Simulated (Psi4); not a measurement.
**CBr2F2 (dibromodifluoromethane): r2SCAN/cc-pVDZ**

What is the vertical singlet–triplet gap of CBr2F2 (dibromodifluoromethane) at r2SCAN/cc-pVDZ? 

Program for the calculation: Psi4 1.11.

4 further runs of the same task are left out: 1 that didn't finish, 3 set aside as unsound or not needed.

**Measured values to compare with.**

From NIST CCCBDB, for the gas: dipole moment 0.66 D.

The runs below are set against these values where they give the same quantity.

### 1 The molecule

The species is CBr2F2 (5 atoms), meant as a singlet with charge 0. SMILES: `FC(F)(Br)Br`. The coordinates come from a PBE0-D4/def2-TZVP relaxation.

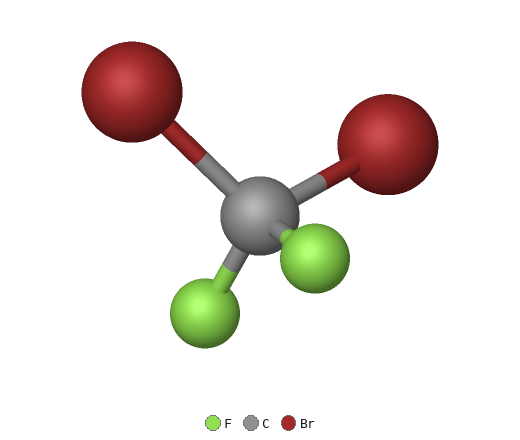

Viewed from a chosen angle; fluorine green, carbon grey, bromine red.

### 2 Energy and forces at r2SCAN/cc-pVDZ

Input file cbr2f2_ase.py:

```python
import numpy as np
from ase.calculators.psi4 import Psi4
from ase import Atoms

atoms = Atoms(['F', 'C', 'F', 'Br', 'Br'], positions=[
    [-0.970400, -0.113400, 0.986300],
    [0.004800, -0.087600, 0.090900],
    [0.914800, -0.981400, 0.446600],
    [-0.709300, -0.561200, -1.642100],
    [0.810000, 1.669900, 0.077000],
])
calc = Psi4(atoms=atoms, method='r2scan', basis='cc-pVDZ', memory='1600MB', num_threads=1, charge=0, multiplicity=1, label='cbr2f2', reference='rks')
calc.psi4.set_options({'puream': True, 'e_convergence': 1e-09, 'd_convergence': 1e-08, 'scf_type': 'pk', 'dft_radial_points': 99, 'dft_spherical_points': 590})
atoms.calc = calc

forces = atoms.get_forces()
print(f'energy: {atoms.get_potential_energy():.6f} eV')
print('forces / eV A^-1')
print(np.round(forces, 5))
```

The run is started by

```console
$ python cbr2f2_ase.py
```

cbr2f2.dat (excerpt; [...] marks lines left out):

```text
[...]
  Running in c1 symmetry.
[...]
  Nuclear repulsion =  629.560197423438240
[...]
  Multiplicity = 1
[...]
  Nalpha       = 47
  Nbeta        = 47
[...]
    Number of basis functions: 96
[...]
   @RKS iter   1: -5385.64103672080000   -2.42807e+00   9.33886e-03 ADIIS/DIIS
[...]
   @RKS iter  11: -5385.91381897315205   -5.45697e-12   1.69041e-09 DIIS
[...]
    Orbital Energies [Eh]
    ---------------------
    Doubly Occupied:
       1A   -482.285204     2A   -482.285199     3A    -62.361784
       4A    -62.361779     5A    -56.145035     6A    -56.145030
       7A    -56.141408     8A    -56.141403     9A    -56.141386
      10A    -56.141381    11A    -24.568742    12A    -24.568722
      13A    -10.319560    14A     -8.677359    15A     -8.677324
      16A     -6.485259    17A     -6.485253    18A     -6.470395
      19A     -6.470389    20A     -6.470345    21A     -6.470339
      22A     -2.578864    23A     -2.578847    24A     -2.575041
      25A     -2.575032    26A     -2.575020    27A     -2.574990
      28A     -2.564084    29A     -2.564083    30A     -2.564077
      31A     -2.564077    32A     -1.289892    33A     -1.223287
      34A     -0.822276    35A     -0.770191    36A     -0.654532
[...]
  @RKS Final Energy: -5385.91381897315205
   => Energetics <=
    Nuclear Repulsion Energy =            629.5601974234382396
    One-Electron Energy =               -8748.1064451603087946
    Two-Electron Energy =                2941.4737158418347462
    DFT Exchange-Correlation Energy =    -208.8412870781153856
    Empirical Dispersion Energy =           0.0000000000000000
    VV10 Nonlocal Energy =                  0.0000000000000000
    Total Energy =                      -5385.9138189731520470
[...]
 Multipole Moments:
 ------------------------------------------------------------------------------------
     Multipole            Electronic (a.u.)      Nuclear  (a.u.)        Total (a.u.)
 ------------------------------------------------------------------------------------
 L = 1.  Multiply by 2.5417464519 to convert [e a0] to [Debye]
 Dipole X            :          0.1730107           -0.1695889            0.0034218
 Dipole Y            :          2.4390625           -2.3906191            0.0484434
 Dipole Z            :         -3.3183848            3.2526270           -0.0657578
 Magnitude           :                                                    0.0817469
[...]
  -Total Gradient:
     Atom            X                  Y                   Z
    ------   -----------------  -----------------  -----------------
       1        0.008108972911    -0.000261948912    -0.006819712118
       2       -0.000099821524    -0.001228755613     0.001698465991
       3       -0.007618952038     0.006968689631    -0.002315027784
       4        0.003260044208     0.002341179799     0.007608968781
       5       -0.003649009283    -0.007801333202    -0.000196930618
[...]
```

The script printed:

```text
energy: -146558.180022 eV
forces / eV A^-1
[[-0.41698  0.01347  0.35068]
 [ 0.00513  0.06319 -0.08734]
 [ 0.39178 -0.35834  0.11904]
 [-0.16764 -0.12039 -0.39127]
 [ 0.18764  0.40116  0.01013]]
```

It took 3.3 min on 1 thread of Intel Xeon Platinum 8488C (Sapphire Rapids), shared host; peak memory 1 GiB.

### 3 The triplet

Input file cbr2f2.xyz:

```xyz
5
CBr2F2
F     -0.970400    -0.113400     0.986300
C      0.004800    -0.087600     0.090900
F      0.914800    -0.981400     0.446600
Br    -0.709300    -0.561200    -1.642100
Br     0.810000     1.669900     0.077000
```

Input file job.py:

```python
import psi4

psi4.set_memory('1600 MB')
psi4.set_num_threads(1)
psi4.set_output_file('output.dat', False)

with open('cbr2f2.xyz') as f:
    atoms = ''.join(f.readlines()[2:])
mol = psi4.geometry('0 3\n' + atoms + 'symmetry c1')

psi4.set_options({
    'basis': 'cc-pVDZ',
    'reference': 'uks',
    'puream': True,
    'e_convergence': 1e-09,
    'd_convergence': 1e-08,
    'scf_type': 'pk',
    'dft_radial_points': 99,
    'dft_spherical_points': 590,
    'maxiter': 200,
})

energy_value = psi4.gradient('r2scan', molecule=mol)
print('gradient / Eh bohr^-1')
print(energy_value.np.round(6))
```

The run is started by

```console
$ python job.py
```

output.dat (excerpt; [...] marks lines left out):

```text
[...]
  Running in c1 symmetry.
[...]
  Nuclear repulsion =  629.560197423438240
[...]
  Multiplicity = 3
[...]
  Nalpha       = 48
  Nbeta        = 46
[...]
    Number of basis functions: 96
[...]
   @UKS iter   1: -5385.51060067604794   -2.29764e+00   8.71874e-03 ADIIS/DIIS
[...]
   @UKS iter  14: -5385.73961530299857    9.09495e-13   9.89928e-09 DIIS
[...]
   @S^2 Observed:                2.004929486E+00
[...]
  @UKS Final Energy: -5385.73961530299857
   => Energetics <=
    Nuclear Repulsion Energy =            629.5601974234382396
    One-Electron Energy =               -8747.6051346615749935
    Two-Electron Energy =                2941.1889129571836747
    DFT Exchange-Correlation Energy =    -208.8835910220452661
    Empirical Dispersion Energy =           0.0000000000000000
    VV10 Nonlocal Energy =                  0.0000000000000000
    Total Energy =                      -5385.7396153029985726
[...]
 Multipole Moments:
 ------------------------------------------------------------------------------------
     Multipole            Electronic (a.u.)      Nuclear  (a.u.)        Total (a.u.)
 ------------------------------------------------------------------------------------
 L = 1.  Multiply by 2.5417464519 to convert [e a0] to [Debye]
 Dipole X            :          0.1725534           -0.1695889            0.0029645
 Dipole Y            :          2.4329570           -2.3906191            0.0423379
 Dipole Z            :         -3.3101577            3.2526270           -0.0575307
 Magnitude           :                                                    0.0714917
[...]
  -Total Gradient:
     Atom            X                  Y                   Z
    ------   -----------------  -----------------  -----------------
       1        0.013830943901     0.005793213068    -0.019738515665
       2        0.002861059232     0.040570487402    -0.055201838113
       3       -0.012148206508     0.017743394632    -0.012296862225
       4        0.030970424828     0.016860203743     0.081068861529
       5       -0.035498147875    -0.080739522656     0.005858403428
[...]
```

On the terminal:

```text
gradient / Eh bohr^-1
[[ 0.013831  0.005793 -0.019739]
 [ 0.002861  0.04057  -0.055202]
 [-0.012148  0.017743 -0.012297]
 [ 0.03097   0.01686   0.081069]
 [-0.035498 -0.08074   0.005858]]
```

Wall time 3.7 min (1 thread of Intel Xeon Platinum 8488C (Sapphire Rapids), shared host); peak memory 0.96 GiB.

### 4 Summary of results

At r2SCAN/cc-pVDZ:

```
                                        quantity           value
                           singlet: total energy  -5385.91382 Eh
                          singlet: dipole moment          0.21 D
                            singlet: HOMO energy        -7.49 eV
                            singlet: LUMO energy        -2.40 eV
                          singlet: HOMO–LUMO gap         5.09 eV
               singlet: largest force on an atom      0.545 eV/Å
                           triplet: total energy  -5385.73962 Eh
                          triplet: dipole moment          0.18 D
     triplet: HOMO energy (highest over α and β)        -2.85 eV
                                   triplet: ⟨S²⟩           2.005
               triplet: largest force on an atom      4.546 eV/Å
vertical energy of the triplet above the singlet        4.740 eV
```

At this shape the triplet lies 4.74 eV (109 kcal/mol) above the singlet. The largest force (singlet) is 0.55 eV/Å: the shape isn't a stationary point for this species at this level. At r2SCAN/cc-pVDZ: Experiment gives 0.66 D for the dipole moment (NIST CCCBDB), so the computed value is 0.45 D (69 %) too low.
